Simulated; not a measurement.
## Ga_Ca (+1) in a 54-atom cell of CaO (Fm-3m)

One charge state (+1) of a substitutional impurity in CaO (Fm-3m), run in a cell of 54 host atoms with 1 Ca taken out and 1 Ga put in.

Main program and level: unnamed code; plane-wave PAW DFT, r2SCAN; relaxation and single points of a defect supercell at fixed charge in a uniform background.

## (1) Set-up

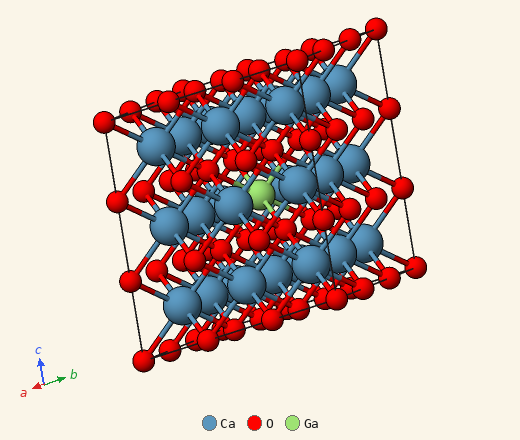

The cell as given, slightly off an axis (calcium blue, oxygen red, gallium green). Bonds to atoms that aren't drawn are left out. Some periodic images of atoms are drawn too.

The cell holds 54 atoms: 26 Ca, 27 O and 1 Ga. Its edges and angles: a = 10.173 Å, b = 10.173 Å, c = 10.173 Å, α = 60.0°, β = 60.0°, γ = 60.0°. It derives from CaO (space group Fm-3m). Nearest the centre at fractional (0.667, 0.667, 0.333): Ga51 at 0.00 Å, O28 at 2.40 Å, O44 at 2.40 Å, O32 at 2.40 Å, O34 at 2.40 Å, O46 at 2.40 Å, O50 at 2.40 Å, Ca21 at 3.39 Å. The cell carries charge +1.

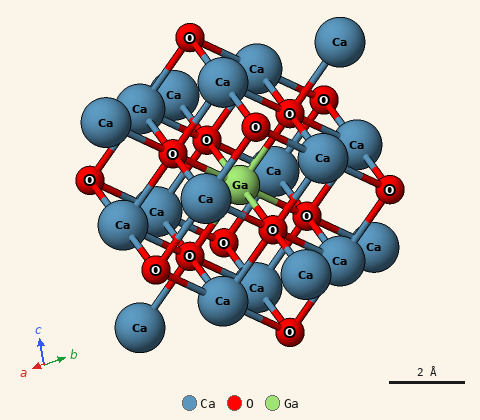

The atoms within 5 Å of the centre.

As a file:

```xyz
54
Lattice="0.0000 7.1931 7.1931 7.1931 0.0000 7.1931 7.1931 7.1931 0.0000" Properties=species:S:1:pos:R:3 pbc="T T T"
Ca    0.0000    0.0000    0.0000
O     2.3977    2.3977    2.3977
Ca    2.3977    2.3977    0.0000
O     4.7954    4.7954    2.3977
Ca    4.7954    4.7954    0.0000
O     7.1931    7.1931    2.3977
Ca    2.3977    0.0000    2.3977
O     4.7954    2.3977    4.7954
Ca    4.7954    2.3977    2.3977
O     7.1931    4.7954    4.7954
Ca    7.1931    4.7954    2.3977
O     9.5908    7.1931    4.7954
Ca    4.7954    0.0000    4.7954
O     7.1931    2.3977    7.1931
Ca    7.1931    2.3977    4.7954
O     9.5908    4.7954    7.1931
Ca    9.5908    4.7954    4.7954
O    11.9885    7.1931    7.1931
Ca    0.0000    2.3977    2.3977
O     2.3977    4.7954    4.7954
Ca    2.3977    4.7954    2.3977
O     4.7954    7.1931    4.7954
Ca    4.7954    7.1931    2.3977
O     7.1931    9.5908    4.7954
Ca    2.3977    2.3977    4.7954
O     4.7954    4.7954    7.1931
Ca    4.7954    4.7954    4.7954
O     7.1931    7.1931    7.1931
Ca    7.1931    7.1931    4.7954
O     9.5908    9.5908    7.1931
Ca    4.7954    2.3977    7.1931
O     7.1931    4.7954    9.5908
Ca    7.1931    4.7954    7.1931
O     9.5908    7.1931    9.5908
Ca    9.5908    7.1931    7.1931
O    11.9885    9.5908    9.5908
Ca    0.0000    4.7954    4.7954
O     2.3977    7.1931    7.1931
Ca    2.3977    7.1931    4.7954
O     4.7954    9.5908    7.1931
Ca    4.7954    9.5908    4.7954
O     7.1931   11.9885    7.1931
Ca    2.3977    4.7954    7.1931
O     4.7954    7.1931    9.5908
Ca    4.7954    7.1931    7.1931
O     7.1931    9.5908    9.5908
Ca    7.1931    9.5908    7.1931
O     9.5908   11.9885    9.5908
Ca    4.7954    4.7954    9.5908
O     7.1931    7.1931   11.9885
Ga    7.1931    7.1931    9.5908
O     9.5908    9.5908   11.9885
Ca    9.5908    9.5908    9.5908
O    11.9885   11.9885   11.9885
```

Screening for the image-charge correction: ε∞ = 3.85, ε0 = 16.67, computed on the host (DFPT, PBEsol, on the r2SCAN cell), and a cell off the functional's own equilibrium shifts the ionic part.

The cell's shortest repeat is 10.2 Å.

## (2) Relaxing the atoms, r2SCAN

Random displacements of about 0.05 Å break the site symmetry at the start, so that the relaxation can reach a distorted minimum if there is one. Forces are taken at one point at (¼, ¼, ¼). The cell holds 1 electron fewer than the neutral one, with a uniform background that keeps it neutral on the whole.

Input file qp1.relax/input.yaml:

```yaml
crystal:
  lattice:
    - [0.0, 2.39769239, 2.39769239]
    - [2.39769239, 0.0, 2.39769239]
    - [2.39769239, 2.39769239, 0.0]
  atoms:
    - { symbol: Ca, position: [0.0, 0.0, 0.0] }
    - { symbol: O, position: [0.5, 0.5, 0.5] }
  supercell: [3, 3, 3]
  defects: [{ substitution: { at: 50, symbol: Ga } }]
total_charge: 1
basis:
  ecutwfc: 500
  xc_grid: 2
hamiltonian:
  xc: r2scan
  pseudopotentials: { kind: paw, paw: { folder: soft_1 } }
kpoints:
  mp_grid: { grid: [1, 1, 1], shift: [0.25, 0.25, 0.25] }
scf:
  occupations: { method: fixed }
  max_iter: 100
output:
  forces: true
  charged_corrections: { epsilon: 3.85, static_epsilon: 16.67 }
relax:
  f_tol: 0.02
  max_steps: 80
  random_displacement: { amplitude: 0.05, seed: 5016 }
checkpoint:
  write: "../qp1.relax.run"
  compress: false
  write_wavefunctions: true
  write_every: 100000
```

Launch:

```console
$ dft run input.yaml --threads 4 --pin off --max-ram 7536MiB --backend cpu --events-out ev --progress --plain --runs-dir out
```

Numbers of over 12 decimals in the logs are rounded to 6 here.

The program printed:

```text
[... repeated set-up lines and file paths are left out, and long positions are rounded to six places ...]
Engine: dft, aarch64-unknown-linux-gnu
Pseudopotentials: kind: paw
Pseudopotential: Ca, paw, valence charge 10, recommended cutoff 500 eV (meta_gga), soft_1/Ca.paw
Pseudopotential: O, paw, valence charge 6, recommended cutoff 500 eV (meta_gga), soft_1/O.paw
Pseudopotential: Ga, paw, valence charge 13, recommended cutoff 500 eV (meta_gga), soft_1/Ga.paw
Functional definition: r2SCAN
  parameter k0 = 0.174
  parameter k1 = 0.065
  parameter a1 = 4.9479
  exchange = r2scan_x(k0 = k0, k1 = k1, a1 = a1)
  correlation = r2scan_c
Crystal: 54 atoms, lattice volume = 744.345 Å³
Basis set: ecut = 500 eV, 18883 PW (Γ), exchange–correlation on 150×150×150 points (8 copies of the dense FFT grid, shifted against one another)
Bands: 271, of which v1, the nominal top of the filled ones, is band 217 counted from 1 (216 counted from 0)
Symmetry: 1 space group operations
k-points: 1
Non-local potential: Ca, projectors of the file, l = 0: 3, l = 1: 2, l = 2: 2
Non-local potential: O, projectors of the file, l = 0: 2, l = 1: 2, l = 2: 1
Non-local potential: Ga, projectors of the file, l = 0: 2, l = 1: 2, l = 2: 3, l = 3: 1
PAW form: soft (Blöchl's): semilocal exchange-correlation on the pseudo side does not see the compensation charge
PAW frozen core: Ca, regenerated for the run's functional (the file was generated under x = pbe(κ = 0.804, μ = 0.219515), c = pbe(β = 0.066725))
PAW frozen core: O, regenerated for the run's functional (the file was generated under x = pbe(κ = 0.804, μ = 0.219515), c = pbe(β = 0.066725))
PAW frozen core: Ga, regenerated for the run's functional (the file was generated under x = pbe(κ = 0.804, μ = 0.219515), c = pbe(β = 0.066725))
PAW one-centre angular grid: Ca, 302 points (default); XC on 160 Gauss nodes
PAW one-centre angular grid: O, 302 points (default); XC on 160 Gauss nodes
PAW one-centre angular grid: Ga, 590 points (default); XC on 160 Gauss nodes
Initial density: superposition of atomic densities (chi_scale 0.1, normalization cell, long waves kept (reshape's long-wave potential 0.13 eV rms))
Initial wavefunctions: pseudopotential atomic-orbital guess
Functional: x = r2scan, c = r2scan; τ floored in thin density (d = 2e-4 eV/Å³)
SCF iter   1: F=—  HF=-66620.891880 eV  |F-HF|=—  |Δ(HF+E_count)|=         —  Δρ=8.76e-2  dr2=5.91e1  dr2_τ=1.26e0  ethr=3.10e-3  ⟨swp⟩=5.0  Hψ=831  notcnv=0  defer=53
preconditioner: auto → Resta (q_TF=auto, 2.494 Å⁻¹)  ε∞=3.1  [insulator: Δε(μ)=3.095 eV  Ē_g=18.187 eV  n_scr=180 (ndim 8)  ℏωp=26.6 eV  f_vac=0.000  ε∞_Penn≈3.1]
SCF iter   2: F=—  HF=-66612.558571 eV  |F-HF|=—  |Δ(HF+E_count)|=    8.33e0  Δρ=3.69e-2  dr2=1.24e1  dr2_τ=1.40e0  ethr=3.10e-3  ⟨swp⟩=4.0  Hψ=522  notcnv=0  defer=52
SCF iter   3: F=—  HF=-66611.869055 eV  |F-HF|=—  |Δ(HF+E_count)|=   6.90e-1  Δρ=1.84e-2  dr2=2.36e0  dr2_τ=2.38e-1  ethr=2.85e-3  ⟨swp⟩=2.0  Hψ=406  notcnv=0  defer=52
SCF iter   4: F=—  HF=-66612.484284 eV  |F-HF|=—  |Δ(HF+E_count)|=   6.15e-1  Δρ=5.36e-3  dr2=1.77e-1  dr2_τ=1.37e-2  ethr=5.44e-4  ⟨swp⟩=6.0  Hψ=521  notcnv=0  defer=51
SCF iter   5: F=—  HF=-66612.553427 eV  |F-HF|=—  |Δ(HF+E_count)|=   6.91e-2  Δρ=2.26e-3  dr2=3.76e-2  dr2_τ=3.38e-3  ethr=4.08e-5  ⟨swp⟩=4.0  Hψ=342  notcnv=0  defer=52
SCF iter   6: F=—  HF=-66612.542882 eV  |F-HF|=—  |Δ(HF+E_count)|=   1.05e-2  Δρ=7.55e-4  dr2=3.29e-3  dr2_τ=3.89e-4  ethr=8.67e-6  ⟨swp⟩=3.0  Hψ=339  notcnv=0  defer=52
SCF iter   7: F=—  HF=-66612.545466 eV  |F-HF|=—  |Δ(HF+E_count)|=   2.58e-3  Δρ=3.57e-4  dr2=7.39e-4  dr2_τ=8.65e-5  ethr=7.59e-7  ⟨swp⟩=2.0  Hψ=405  notcnv=0  defer=52
SCF iter   8: F=—  HF=-66612.545421 eV  |F-HF|=—  |Δ(HF+E_count)|=   4.45e-5  Δρ=9.98e-5  dr2=3.83e-5  dr2_τ=7.41e-6  ethr=1.70e-7  ⟨swp⟩=2.0  Hψ=336  notcnv=0  defer=52
SCF iter   9: F=-66612.545433 eV  HF=-66612.545435 eV  |F-HF|=2.72e-6  |Δ(HF+E_count)|=   1.43e-5  Δρ=3.23e-5  dr2=5.84e-6  dr2_τ=7.48e-7  ethr=2.30e-9  ⟨swp⟩=4.0  Hψ=790  notcnv=0
SCF 1 converged in 9 iterations: F = -66612.545433 eV  dr2 = 5.84e-6
  greatest PAW one-centre occupation: 0.995 electrons in one spin orbital (limit 2), on the Ga atom at site 50 (counted from 0), in its partial waves of l = 2
relax step   1: F+E_penalty+E_count = -66612.54543266 eV  Δ(F+E_penalty+E_count) = +0.000e0 eV  max|allowed force component| = 1.899e0 eV/Å  Δτ_max = 0.0000 Å  (9 SCF iters, dr2 threshold 1.00e-5 eV, accepted)
[... the SCF cycles and remarks between the steps are left out from here to the last step ...]
relax step   2: F+E_penalty+E_count = -66614.05912180 eV  Δ(F+E_penalty+E_count) = -1.514e0 eV  max|allowed force component| = 7.555e-1 eV/Å  Δτ_max = 0.1949 Å  (7 SCF iters, dr2 threshold 1.00e-4 eV, accepted)
relax step   3: F+E_penalty+E_count = -66614.59460080 eV  Δ(F+E_penalty+E_count) = -5.355e-1 eV  max|allowed force component| = 6.626e-2 eV/Å  Δτ_max = 0.1213 Å  (6 SCF iters, dr2 threshold 3.57e-5 eV, accepted)
SCF iter   1: F=—  HF=-66614.588341 eV  |F-HF|=—  |Δ(HF+E_count)|=         —  Δρ=6.80e-4  dr2=3.86e-3  dr2_τ=2.48e-2  ethr=7.00e-6  ⟨swp⟩=5.0  Hψ=547  notcnv=0  defer=51
SCF iter   2: F=—  HF=-66614.597093 eV  |F-HF|=—  |Δ(HF+E_count)|=   8.75e-3  Δρ=2.89e-4  dr2=5.66e-4  dr2_τ=9.60e-5  ethr=8.89e-7  ⟨swp⟩=2.0  Hψ=504  notcnv=0  defer=51
SCF iter   3: F=—  HF=-66614.596994 eV  |F-HF|=—  |Δ(HF+E_count)|=   9.91e-5  Δρ=1.28e-4  dr2=1.18e-4  dr2_τ=1.83e-5  ethr=1.30e-7  ⟨swp⟩=2.0  Hψ=411  notcnv=0  defer=50
SCF iter   4: F=—  HF=-66614.596966 eV  |F-HF|=—  |Δ(HF+E_count)|=   2.83e-5  Δρ=3.97e-5  dr2=8.17e-6  dr2_τ=1.10e-6  ethr=2.72e-8  ⟨swp⟩=2.0  Hψ=334  notcnv=0  defer=47
SCF iter   5: F=—  HF=-66614.598405 eV  |F-HF|=—  |Δ(HF+E_count)|=   1.44e-3  Δρ=1.58e-5  dr2=1.54e-6  dr2_τ=2.09e-7  ethr=1.88e-9  ⟨swp⟩=2.0  Hψ=429  notcnv=0  defer=47
SCF iter   6: F=—  HF=-66614.598405 eV  |F-HF|=—  |Δ(HF+E_count)|=   3.79e-7  Δρ=5.13e-6  dr2=1.21e-7  dr2_τ=1.40e-8  ethr=3.55e-10  ⟨swp⟩=2.0  Hψ=337  notcnv=0  defer=47
SCF iter   7: F=-66614.598405 eV  HF=-66614.598405 eV  |F-HF|=4.22e-9  |Δ(HF+E_count)|=   4.17e-8  Δρ=1.87e-6  dr2=1.95e-8  dr2_τ=3.43e-9  ethr=2.30e-11  ⟨swp⟩=4.0  Hψ=704  notcnv=0
SCF 4 converged in 7 iterations: F = -66614.598405 eV  dr2 = 1.95e-8
relax step   4: F+E_penalty+E_count = -66614.59840493 eV  Δ(F+E_penalty+E_count) = -3.804e-3 eV  max|allowed force component| = 9.366e-3 eV/Å  Δτ_max = 0.0073 Å  (7 SCF iters, accepted)
NSCF: frozen V_eff on 1 k-points
the band table was solved once a step of the walk had ended and its energy, with any forces and stress, was formed, with the checks that follow a solve (1230 applications of the Hamiltonian). They found nothing against the state; [...]
iter 1 solved again at ethr=4.57e-12 eV; its pass at ethr=3.10e-3 eV (dr2=1.99e-8 eV) is discarded
SCF iter   1: F=—  HF=-66614.598405 eV  |F-HF|=—  |Δ(HF+E_count)|=         —  Δρ=1.87e-6  dr2=1.96e-8  dr2_τ=3.43e-9  ethr=4.57e-12  ⟨swp⟩=1.0  Hψ=753  notcnv=0
SCF iter   2: F=-66614.598405 eV  HF=-66614.598405 eV  |F-HF|=5.09e-10  |Δ(HF+E_count)|=   1.95e-9  Δρ=8.57e-7  dr2=4.67e-9  dr2_τ=6.64e-10  ethr=4.51e-12  ⟨swp⟩=3.0  Hψ=603  notcnv=0
SCF 5 converged in 2 iterations: F = -66614.598405 eV  dr2 = 4.67e-9
NSCF: frozen V_eff on 1 k-points
the band table was solved once a step of the walk had ended and its energy, with any forces and stress, was formed, with the checks that follow a solve (873 applications of the Hamiltonian). They found nothing against the state; [...]
SCF converged after 2 iterations
Free energy (F): -66614.598405 eV
Harris-Foulkes:  -66614.598405 eV  (|F-HF|=5.09e-10)
Internal energy: -66614.598405 eV  (E = F + TS)
E sigma→0 (E₀):  -66614.598405 eV
Fermi energy:    7.317116 eV
--- Per-component energies (eV) ---
  E_band       = -3004.813757
  E_kinetic    = 11350.673510
  E_local      = -25035.337689  (includes V_loc(G=0)·N_el)
  E_nonlocal   = 3637.371645
  E_hartree    = 8794.623348
  E_xc         = -5319.299030
  E_vxc        = -7551.558667  (∫ρ·V_xc dr)
  E_paw        = -29109.341080  (= ΣΔE_a)
  E_vpaw       = -3459.215385  (= ΣTr[D̂ρ^β])
  E_aug_tail   = 0.007311  (compensation charges beyond the density's cutoff)
  E_vtau       = 463.999573  (kinetic-family band-sum trace: ∫τ·v_τ [+ j·A + Jᵃ·Aᵃ] dr)
  E_ewald      = -30926.043641
  E_core_change = -7.252780  (= ΣΔE_core)
  E_smearing   = -0.000000  (= −TS)
  E_closure    = 0.000000  (closes the sum)
  E_deformation_potential = 19.142000  (in the stress; not in F)
  Σ components = -66614.598405   (vs F -66614.598405, Δ=0.00e0)
--- Forces (eV/Å), atoms counted from 1 ---
  atom   1  Ca    -0.00039635    -0.00208814     0.00063437
  atom   2  O      0.00183411     0.00022857     0.00139464
  [... 25 atoms left out ...]
  atom  28  O      0.00014790    -0.00105901     0.00814596
  [... 3 atoms left out ...]
  atom  32  O      0.00038814     0.00708009     0.00043270
  atom  33  Ca    -0.00117355    -0.00389159    -0.00141222
  atom  34  O     -0.00742233     0.00093871     0.00156645
  atom  35  Ca     0.00427721    -0.00062145    -0.00283195
  [... 8 atoms left out ...]
  atom  44  O      0.00831486    -0.00136731    -0.00063503
  atom  45  Ca    -0.00310487    -0.00307963    -0.00272086
  atom  46  O      0.00192562    -0.00993312     0.00282141
  [... 3 atoms left out ...]
  atom  50  O      0.00169901     0.00043401    -0.00783965
  atom  51  Ga     0.00053579    -0.00039301     0.00100950
  [... 3 atoms left out ...]
  max |Σ_I F_I| component: 5.68e-2 eV/Å
--- Charged-cell corrections in eV (Makov–Payne, q = +1.000 e, ε = 16.670) ---
  F (periodic)     = -66614.598405  (uncorrected; the corrections below are reported, never added to it)
  E_corr1          = +0.137647  (monopole, q²α_M/2εL)
  F Makov-Payne    = -66614.460758  (F + E_corr1; no measured alignment; for a localised charge, not one spread in a band: unchecked)
  no potential alignment in this run, which stands beside a crystal: run the host's input off dft write-host-input, and read the two finished runs by dft place-levels (neither reads a slab, a wire or a sheet, whose cell leaves a vacuum)
--- Band table (eV) ---
  k-point 0: bands = ["-31.8480", "-31.8109", "-31.8100", "-31.8095", [... 263 left out ...] "15.6855", "15.7682", "15.7684", "15.8214"]
--- Relaxed structure (4 steps of the walk, 4 accepted, 0 SCFs on fresh bases) ---
  F+E_penalty+E_count = -66614.59840493 eV   max|allowed force component| = 9.366e-3 eV/Å
  atoms:
    - { symbol: Ca, position: [0.000795, 0.001788, -0.001200] }
    - { symbol: O, position: [0.166529, 0.167515, 0.165091] }
    [... 25 atoms left out ...]
    - { symbol: O, position: [0.516685, 0.517635, 0.482980] }
    [... 3 atoms left out ...]
    - { symbol: O, position: [0.516636, 0.817322, 0.183285] }
    - { symbol: Ca, position: [0.335349, 0.667468, 0.333149] }
    - { symbol: O, position: [0.516720, 0.817278, 0.482966] }
    - { symbol: Ca, position: [0.335363, 0.667482, 0.664304] }
    [... 8 atoms left out ...]
    - { symbol: O, position: [0.816334, 0.517649, 0.183339] }
    - { symbol: Ca, position: [0.666486, 0.336358, 0.333143] }
    - { symbol: O, position: [0.816473, 0.517501, 0.483137] }
    [... 3 atoms left out ...]
    - { symbol: O, position: [0.816384, 0.817332, 0.183311] }
    - { symbol: Ga, position: [0.666468, 0.667469, 0.333171] }
    [... 3 atoms left out ...]
```

Wall time 77 s (4 threads of Arm Neoverse V1, shared host); peak memory 1.9 GiB; 4.9 min of CPU time.

Step by step:

```tsv
step	energy less that of the first step (eV)	largest force component (eV/Å)
1	0.0000	1.8989
2	-1.5137	0.7555
3	-2.0492	0.0663
4	-2.0530	0.0094
```

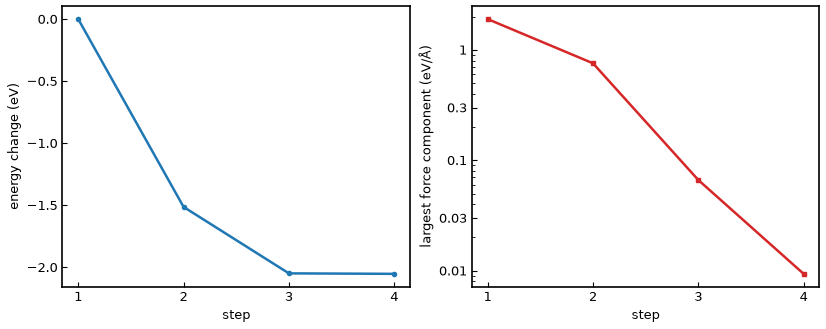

Energy and largest force along the relaxation.

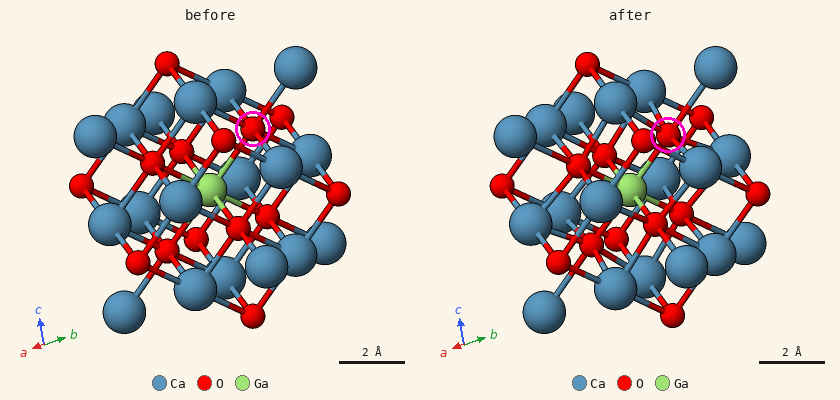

Before and after: the atoms that start within 5 Å of the centre. O34, which moves most, is ringed if it is among them.

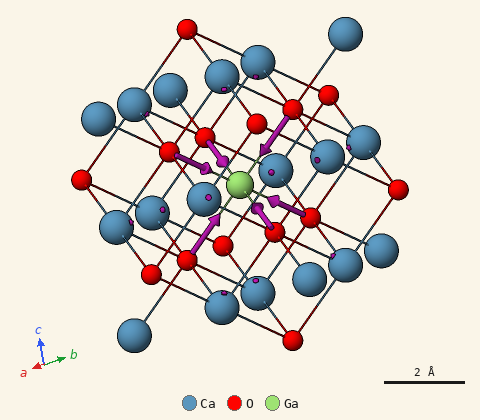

Displacements in the relaxation from the typed sites near the centre, exaggerated, the mean shift taken out; the longest in the cell stands for 0.24 Å.

The atoms that moved most (Å, from the sites as typed, ahead of the random displacement, the mean shift of all atoms taken out):

```tsv
atom	dx	dy	dz	length
O34	-0.243	0.000	0.000	0.243
O44	0.242	0.000	0.000	0.242
O28	0.000	0.000	0.242	0.242
O50	0.000	0.000	-0.242	0.242
O32	0.000	0.242	0.000	0.242
O46	0.000	-0.240	0.000	0.240
Ca13	0.016	0.000	-0.016	0.022
Ca21	-0.016	0.016	0.000	0.022
```

The largest force component ends at 0.0094 eV/Å, within the tolerance of 0.02 eV/Å. The energy fell by 2.05 eV, counted from the randomly displaced start.

Neighbours of Ga51 at the end:

```tsv
atom	distance (Å)
O34	2.155
O28	2.155
O44	2.155
O32	2.156
O50	2.156
O46	2.158
Ca45	3.368
Ca35	3.368
Ca21	3.368
Ca33	3.368
Ca47	3.369
Ca49	3.369
Ca9	3.369
Ca37	3.369
Ca13	3.369
Ca53	3.369
```

(Part 1 of 2 ends here.)

[Logs are printed without paths, hosts, clocks, repeated set-up lines and the standing remarks that a program may print on its own settings, such as how far it seeks lower states.]

[Hosts, paths, dates, database ids (printed as entryN), source tags and the programs' standing remarks are cut or masked in the printed files.]

[A defect's name tells the site on which it was built; relaxed atoms can leave that site.]

[For some hosts the program warned that the k-mesh of the response run may be too coarse for force constants and the static dielectric constant; such warnings are not shown here.]
